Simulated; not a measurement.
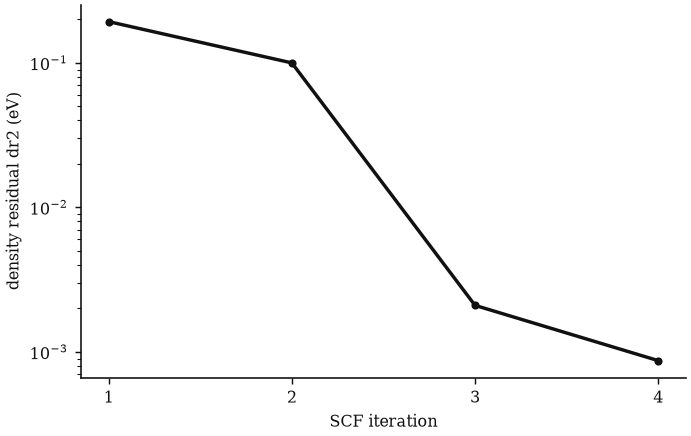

The plot shows the SCF iterations of a calculation: density residual dr2. The starting density is a sum of atomic densities corrected by a trained network.

Rh (6 atoms in the cell), run with an electronic-structure code.

```
crystal:
  lattice:
    - [1.90155, -1.90155, 0.0]
    - [1.90155, 0.0, -1.90155]
    - [7.5195974596, 7.5195974596, 7.5195974596]
  atoms:
    - { symbol: Rh, position: [0.6666666667, 0.6666666667, 0.0842762174] }
    - { symbol: Rh, position: [0.0, 0.0, 0.9272069772] }
    - { symbol: Rh, position: [0.3333333333, 0.3333333333, 0.2528623693] }
    - { symbol: Rh, position: [0.6666666667, 0.6666666667, 0.5900346732] }
    - { symbol: Rh, position: [0.0, 0.0, 0.4214485213] }
    - { symbol: Rh, position: [0.3333333333, 0.3333333333, 0.7586208252] }
basis:
  ecutwfc: 420
kpoints:
  mp_grid: { grid: [20, 20, 4] }
hamiltonian:
  xc: pbe
scf:
  occupations: { method: gaussian, width: 0.15 }
  algorithm: direct_min
output:
  forces: true
  eigenvalues: true
  stress: true
```

Launched with:
```bash
dft run input.yaml --threads 2 --pin off --max-ram 5120MiB --backend cpu --events-out ev --progress --plain --runs-dir out
```

**Was self-consistency reached?**

It did not finish: the time limit cut it off after 4 iterations. The residual is still falling at the last step (down to 9 × 10⁻⁴). From the first spectrum the program read the system as a metal and chose the Kerker preconditioner.

The run behind this (6 atoms in its input) was stopped at its time limit after 2.3 min of wall time on 2 threads of Arm Neoverse V1, with a peak memory of 2.6 GiB. The host was shared with other jobs. The program was a development build.
